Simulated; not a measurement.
**FeH2O2 monolayer: the Hubbard U worked by hand**

What arithmetic lies between the response of the shell of FeH2O2 monolayer and its U?

Program: an electronic-structure code. Level of theory: LDA, U by linear response; plane waves, U on orthogonalised atomic orbitals unless named otherwise, collinear spin, no spin–orbit coupling. Results are calculated unless marked as measured.

**1. The structure**

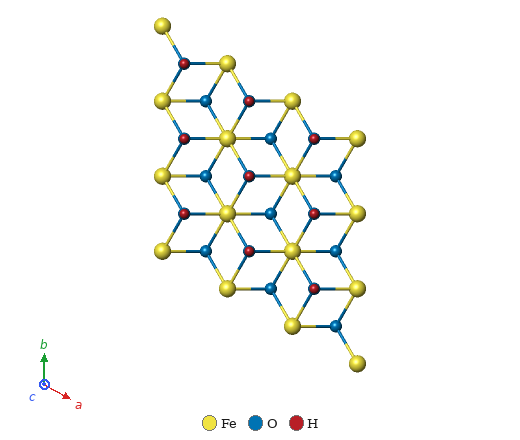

The cell as given, from above (iron yellow, oxygen blue, hydrogen red). 3×3×1 cells are drawn. Some periodic images of atoms are drawn too.

The cell holds 5 atoms: 1 Fe, 2 O and 2 H. Cell: a = 3.243 Å, b = 3.243 Å, c = 18.976 Å, α = 90.0°, β = 90.0°, γ = 120.0°. It derives from FeH2O2. one layer cut from the bulk crystal, unrelaxed, 15 A of vacuum. Vacuum lies along c.

The cell comes from a database of computed structures, and need not be the one that the compound takes in experiment.

**2. The response run**

Input file input.yaml:

```yaml
crystal:
  lattice:
    - [3.243343328, 2.89e-07, 0.0]
    - [-1.621671914, 2.808817571, 0.0]
    - [0.0, 0.0, 18.975529]
  atoms:
    - { symbol: Fe, position: [0.0, 0.0, 0.5], spin: 3.8 }
    - { symbol: O, position: [0.666666667, 0.333333333, 0.446178] }
    - { symbol: O, position: [0.333333333, 0.666666667, 0.553822] }
    - { symbol: H, position: [0.333333333, 0.666666667, 0.604754] }
    - { symbol: H, position: [0.666666667, 0.333333333, 0.395246] }
magnetization:
  spin_polarized: true
kpoints:
  mp_grid: { grid: [6, 6, 1] }
hamiltonian:
  xc: lda
  hubbard:
    sites: [{ species: Fe, l: d, u_eff: linear-response }]
    projectors: ortho-atomic
    lr: { qmesh: [3, 3, 1] }
scf:
  occupations: { method: fermi_dirac, width: 0.05 }
output:
  eigenvalues: true
```

Run with:

```console
> dft run input.yaml --threads 4 --pin off --max-ram 8192MiB --backend cpu --events-out ev --progress --plain --runs-dir out
```

Numbers of over 12 decimals in the logs are rounded to 6 here.

Output:

```text
Engine: dft, aarch64-unknown-linux-gnu
Pseudopotentials: kind: paw
Pseudopotential: Fe, paw, valence charge 16, recommended cutoff 420 eV (normal), Fe.paw
Pseudopotential: O, paw, valence charge 6, recommended cutoff 420 eV (normal), O.paw
Pseudopotential: H, paw, valence charge 1, recommended cutoff 420 eV (normal), H.paw
Functional definition: SPW92
  exchange = slater_x
  correlation = pw_c
[...]
k-point 1 ↑: bands = [... 11 lower, -5.8768, -4.4070, -3.4708, -3.1117, -2.0205, -1.3988, 1.4143, 1.8432, ... 3 higher]
  k-point 2 ↑: bands = [... 11 lower, -5.2193, -4.7072, -4.0785, -3.6335, -2.9549, -1.3722, 2.9810, 3.2303, ... 3 higher]
  k-point 6 ↓: bands = [... 11 lower, -3.8417, -2.1492, 3.3625, 3.3625, 4.4773, 4.4773, 6.1735, 6.1735, ... 3 higher]
Occupation matrices written to <dir>
[key lines of the parts left out:]
SCF converged after 2 iterations
Magnetization: 4.0000 μB (17.0000 up, 13.0000 down)
Free energy (F): -5559.261778 eV
Fermi energy:    -0.265269 eV
```

The job ended after 51 s (4 threads of Arm Neoverse V1, shared host; peak memory 0.65 GiB; 3.2 min of CPU time).

The cell holds one Fe shell, so at each wavevector the bare response χ₀ and the screened one χ are single numbers (electrons per eV of shift):

| q (fractions) | weight | χ₀ | χ |
| --- | --- | --- | --- |
| 0 0 0 | 0.111 | -0.2245 | -0.1036 |
| 0 0.333 0 | 0.667 | -3.335 | -0.1578 |
| 0.333 0.333 0 | 0.222 | -4.261 | -0.181 |

**3. U from the wavevectors**

In the supercell that the mesh stands for, the matrices χ₀ and χ are diagonal in q. The on-site element of χ₀⁻¹ − χ⁻¹ is then the weighted mean of 1/χ₀(q) − 1/χ(q):

| q | 1/χ₀ | 1/χ | difference (eV) | × weight |
| --- | --- | --- | --- | --- |
| 0 0 0 | -4.454 | -9.653 | 5.198 | 0.578 |
| 0 0.333 0 | -0.300 | -6.337 | 6.037 | 4.025 |
| 0.333 0.333 0 | -0.235 | -5.525 | 5.290 | 1.176 |

The sum is U = 5.78 eV.

**4. Results**

```yaml
u_by_hand: 5.78 eV
the_program_s_plain_matrix_element: 5.78 eV
the_u_that_it_reports: 6.07 eV
```

**Reading.** The hand sum gives 5.78 eV against the program's plain element of 5.78 eV; it reports 6.07 eV, after a correction for the finite mesh. The point q = 0 alone, where all images are shifted together, would give 5.20 eV. Inverting the averaged responses instead, 1/⟨χ₀⟩ − 1/⟨χ⟩ = 6.06 eV, leaves out how a shift on one site moves its neighbours. U belongs to the state on which the response was measured and to the projectors (ortho-atomic); the state printed in the log is the closing SCF at the computed U.

[Logs and program files are shortened in this print: banners, set-up blocks, solver, clock and traceback lines can be left out without a mark of their own.]

[Logs are printed without paths, hosts, clocks, repeated set-up lines and the standing remarks that a program may print on its own settings, such as how far it seeks lower states.]

[Hosts, paths, dates, database ids (printed as entryN), source tags and the programs' standing remarks are cut or masked in the printed files.]

[Where a cell is said to come from a database of computed structures, the database is the Materials Project.]
